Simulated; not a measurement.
**Run report: SiH₄O, geometry relaxation**

The run: geometry relaxation of SiH₄O. Method and program: RKS PBE0-D4/def2-TZVP.

Figures and captions count atoms from 1; the log counts them from 0 in places.

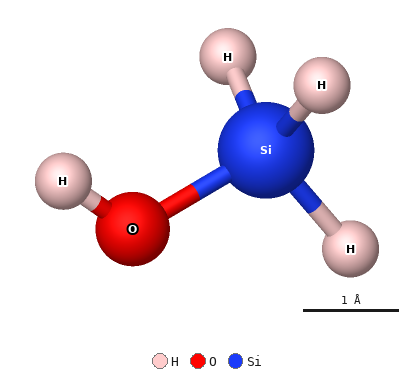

The input geometry (ball-and-stick view, seen at a tilt). Bond lengths as drawn: H–O 0.97 Å, H–Si 1.47 to 1.48 Å and O–Si 1.69 Å.

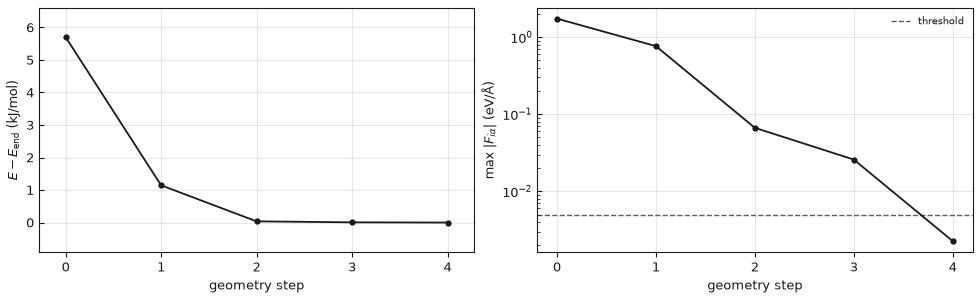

Progress of the relaxation, step by step (the first geometry is step 0 here and step 1 in the log).

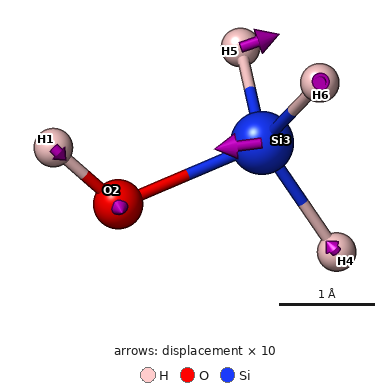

The starting structure with the displacements as pink arrows, magnified 10 times (ball-and-stick view, seen at a tilt). The two geometries are laid on each other by the best rigid fit. After 4 geometry steps the energy has fallen by 5.70 kJ/mol. The largest force component goes from 1.7 to 0.0023 eV/Å. Si3 moves most after the best rigid fit: 0.052 Å. Largest moves by element: Si 0.052 Å, H 0.044 Å, O 0.017 Å. Distances before and after: O2–Si3 1.693 → 1.648 Å, H1–O2 0.973 → 0.958 Å, Si3–H5 1.482 → 1.489 Å, Si3–H4 1.475 → 1.480 Å. Among the angles that change: O2–Si3–H5 106.8° → 111.6°, H5–Si3–H6 110.5° → 107.9°. (Atoms are counted from 1 in the order of the input.)

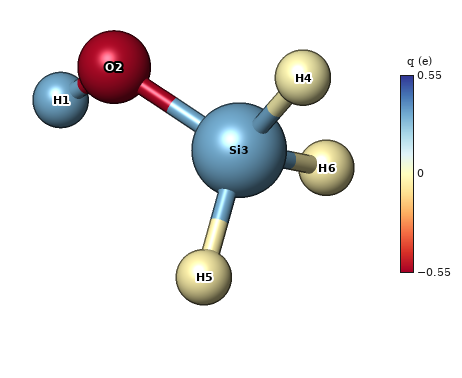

Mulliken charges, as the colour of each atom (ball-and-stick view, seen at a tilt; atoms are numbered from 1 in the order of the input; Mulliken charges depend strongly on the basis). By element: H −0.05 to +0.32, O −0.53 and Si +0.33 e.

These pictures come from the run below.

Input:
```yaml
crystal:
  periodic: [false, false, false]
  atoms:
    - {symbol: H, position_ang: [0.953741, 0.055287, 0.889201]}
    - {symbol: O, position_ang: [0.441777, 0.530414, 0.212228]}
    - {symbol: Si, position_ang: [1.083960, 0.657602, -1.349462]}
    - {symbol: H, position_ang: [0.074087, 1.412182, -2.114586]}
    - {symbol: H, position_ang: [2.356673, 1.406789, -1.230396]}
    - {symbol: H, position_ang: [1.325394, -0.689690, -1.908998]}
basis:
  gaussian: {orbitals: def2-TZVP}
hamiltonian: {xc: pbe0, dispersion: d4}
relax: {f_tol: 0.005, max_steps: 200}
```

Launch command:
```bash
dft run in.yaml --threads 4 --pin off --events-out ev --progress --plain --max-ram 9574MiB
```

Log:
```
Functional definition: PBE0
  name "PBE0"
  cite "Adamo & Barone, J. Chem. Phys. 110, 6158 (1999) doi:10.1063/1.478522"
  cite "Perdew, Burke & Ernzerhof, Phys. Rev. Lett. 77, 3865 (1996) doi:10.1103/PhysRevLett.77.3865"
  parent pbe
  parameter a = 0.25
  parameter kappa = 0.804
  parameter beta = 0.06672455060314922
  exchange = (1 - a)*pbe_x(kappa = kappa, mu = beta*pi^2/3) + a*exact_x
  correlation = pbe_c(beta = beta)
595 factors; their error is unknown
mean field evaluation 1: about -9982.0824 eV, gradient 5.0e1 eV
mean field evaluation 2: about -9973.3477 eV, gradient 8.5e1 eV
mean field evaluation 4: about -9986.1325 eV, gradient 1.2e0 eV
mean field evaluation 8: about -9986.1744 eV, gradient 1.7e-1 eV
mean field -9986.17440055 eV, -366.9851403482 hartree, gradient 4.6e-5 eV, S^2 0.000000; 0 other end points of the search recorded, 0 dependent functions left out
the calculation of the forces begins
reference -9986.17442641 eV, -366.9851412983 hartree; 13, 13 occupied and 79, 79 virtual orbitals, 595 factors
relax step   1: F+E_penalty+E_count = -9986.22720947 eV  Δ(F+E_penalty+E_count) = +0.000e0 eV  max|allowed force component| = 1.742e0 eV/Å  Δτ_max = 0.0000 Å  (22 SCF iters, accepted)
these checks for a lower state are left out or cut short: starts, cluster_reference, orbital_swaps, neighbouring_geometries, increment
595 factors; their error is unknown
mean field evaluation 16: about -9986.1717 eV, gradient 2.3e0 eV
mean field -9986.22155607 eV, -366.9868732814 hartree, gradient 8.5e-6 eV, S^2 0.000000; 0 other end points of the search recorded, 0 dependent functions left out
the calculation of the forces begins
reference -9986.22158171 eV, -366.9868742238 hartree; 13, 13 occupied and 79, 79 virtual orbitals, 595 factors
relax step   2: F+E_penalty+E_count = -9986.27442016 eV  Δ(F+E_penalty+E_count) = -4.721e-2 eV  max|allowed force component| = 7.659e-1 eV/Å  Δτ_max = 0.0480 Å  (26 SCF iters, accepted)
these checks for a lower state are left out or cut short: starts, cluster_reference, orbital_swaps, neighbouring_geometries, increment
595 factors; their error is unknown
mean field -9986.23288954 eV, -366.9872897790 hartree, gradient 8.4e-6 eV, S^2 0.000000; 0 other end points of the search recorded, 0 dependent functions left out
the calculation of the forces begins
reference -9986.23291492 eV, -366.9872907116 hartree; 13, 13 occupied and 79, 79 virtual orbitals, 595 factors
relax step   3: F+E_penalty+E_count = -9986.28589952 eV  Δ(F+E_penalty+E_count) = -1.148e-2 eV  max|allowed force component| = 6.673e-2 eV/Å  Δτ_max = 0.0224 Å  (28 SCF iters, accepted)
these checks for a lower state are left out or cut short: starts, cluster_reference, orbital_swaps, neighbouring_geometries, increment
595 factors; their error is unknown
mean field evaluation 32: about -9986.2332 eV, gradient 1.8e-1 eV
mean field -9986.23321775 eV, -366.9873018404 hartree, gradient 8.4e-6 eV, S^2 0.000000; 0 other end points of the search recorded, 0 dependent functions left out
the calculation of the forces begins
reference -9986.23324315 eV, -366.9873027736 hartree; 13, 13 occupied and 79, 79 virtual orbitals, 595 factors
relax step   4: F+E_penalty+E_count = -9986.28621534 eV  Δ(F+E_penalty+E_count) = -3.158e-4 eV  max|allowed force component| = 2.584e-2 eV/Å  Δτ_max = 0.0053 Å  (28 SCF iters, accepted)
these checks for a lower state are left out or cut short: starts, cluster_reference, orbital_swaps, neighbouring_geometries, increment
595 factors; their error is unknown
mean field -9986.23328679 eV, -366.9873043773 hartree, gradient 8.4e-6 eV, S^2 0.000000; 0 other end points of the search recorded, 0 dependent functions left out
the calculation of the forces begins
reference -9986.23331217 eV, -366.9873053102 hartree; 13, 13 occupied and 79, 79 virtual orbitals, 595 factors
relax step   5: F+E_penalty+E_count = -9986.28628591 eV  Δ(F+E_penalty+E_count) = -7.057e-5 eV  max|allowed force component| = 2.261e-3 eV/Å  Δτ_max = 0.0042 Å  (28 SCF iters, accepted)
595 factors; their error is unknown
mean field -9986.23328679 eV, -366.9873043773 hartree, gradient 4.4e-5 eV, S^2 0.000000; 1 other end points of the search recorded, 0 dependent functions left out
the calculation of the forces begins
reference -9986.23331217 eV, -366.9873053102 hartree; 13, 13 occupied and 79, 79 virtual orbitals, 595 factors
Total energy: -9986.28631129 eV, -366.9892529920 hartree
Atom 0 at     0.939989     0.059913     0.875803 Å, force    -0.000768    -0.000383     0.002138 eV/Å
Atom 1 at     0.428626     0.519254     0.209171 Å, force     0.001040     0.000224    -0.002261 eV/Å
Atom 2 at     1.079780     0.659195    -1.298137 Å, force     0.001474    -0.000614    -0.000381 eV/Å
Atom 3 at     0.084818     1.403200    -2.103303 Å, force    -0.000187    -0.000061     0.000557 eV/Å
Atom 4 at     2.368875     1.404127    -1.272655 Å, force    -0.001573    -0.001155    -0.000586 eV/Å
Atom 5 at     1.333544    -0.673104    -1.912891 Å, force     0.000015     0.001988     0.000533 eV/Å
Dipole moment:     0.217302    -0.142110     0.110736 e Å
```

Trajectory as extended XYZ (Å, eV, eV/Å), 5 frames, from step=1 to step=5:
```
6
Properties=species:S:1:pos:R:3:forces:R:3 step=1 energy=-9986.22721
H     0.9537    0.0553    0.8892   -0.3169   0.3709  -0.6614
O     0.4418    0.5304    0.2122    0.5366  -0.2827  -0.4846
Si    1.0840    0.6576   -1.3495   -0.3907  -0.0529   1.7417
H     0.0741    1.4122   -2.1146   -0.0142   0.0043  -0.1251
H     2.3567    1.4068   -1.2304    0.1374   0.0301  -0.2726
H     1.3254   -0.6897   -1.9090    0.0479  -0.0696  -0.1979
6
Properties=species:S:1:pos:R:3:forces:R:3 step=2 energy=-9986.27442
H     0.9370    0.0590    0.8901   -0.0502   0.0698  -0.1449
O     0.4223    0.5185    0.2215    0.3499   0.0058  -0.5833
Si    1.0876    0.6599   -1.3099   -0.3215  -0.0583   0.7659
H     0.0846    1.3987   -2.1057   -0.0078   0.0326  -0.0179
H     2.3739    1.4079   -1.2752   -0.0035  -0.0122  -0.0113
H     1.3304   -0.6714   -1.9228    0.0332  -0.0378  -0.0085
6
Properties=species:S:1:pos:R:3:forces:R:3 step=3 energy=-9986.28590
H     0.9425    0.0615    0.8685    0.0001  -0.0166   0.0512
O     0.4254    0.5203    0.2067   -0.0100  -0.0072   0.0434
Si    1.0791    0.6583   -1.2975    0.0105   0.0281  -0.0667
H     0.0832    1.4052   -2.0986    0.0072  -0.0085  -0.0209
H     2.3688    1.4016   -1.2718    0.0024   0.0056   0.0019
H     1.3367   -0.6743   -1.9093   -0.0103  -0.0014  -0.0089
6
Properties=species:S:1:pos:R:3:forces:R:3 step=4 energy=-9986.28622
H     0.9426    0.0602    0.8725   -0.0132   0.0029   0.0109
O     0.4264    0.5197    0.2094    0.0258  -0.0079  -0.0108
Si    1.0795    0.6593   -1.2978   -0.0140   0.0042   0.0029
H     0.0848    1.4031   -2.1033    0.0017   0.0011  -0.0028
H     2.3689    1.4034   -1.2713   -0.0007   0.0010   0.0005
H     1.3335   -0.6731   -1.9117    0.0003  -0.0013  -0.0007
6
Properties=species:S:1:pos:R:3:forces:R:3 step=5 energy=-9986.28629
H     0.9400    0.0599    0.8758   -0.0008  -0.0004   0.0021
O     0.4286    0.5193    0.2092    0.0010   0.0002  -0.0023
Si    1.0798    0.6592   -1.2981    0.0015  -0.0006  -0.0004
H     0.0848    1.4032   -2.1033   -0.0002  -0.0001   0.0006
H     2.3689    1.4041   -1.2727   -0.0016  -0.0012  -0.0006
H     1.3335   -0.6731   -1.9129    0.0000   0.0020   0.0005
```

Summary:

```csv
quantity,value
outcome,converged
total energy,−9986.2863 eV
mean-field energy,−9986.2333 eV
dispersion energy,−0.0530 eV
SCF solution under orbital rotations,stable
largest force (length of the vector) at the end,0.002 eV/Å
dipole moment,1.36 D
hardware,"4 threads of Arm Neoverse V1, 23 GiB of memory available, shared host"
wall time,3.2 s (CPU time 11 s)
peak memory,0.49 GiB
```
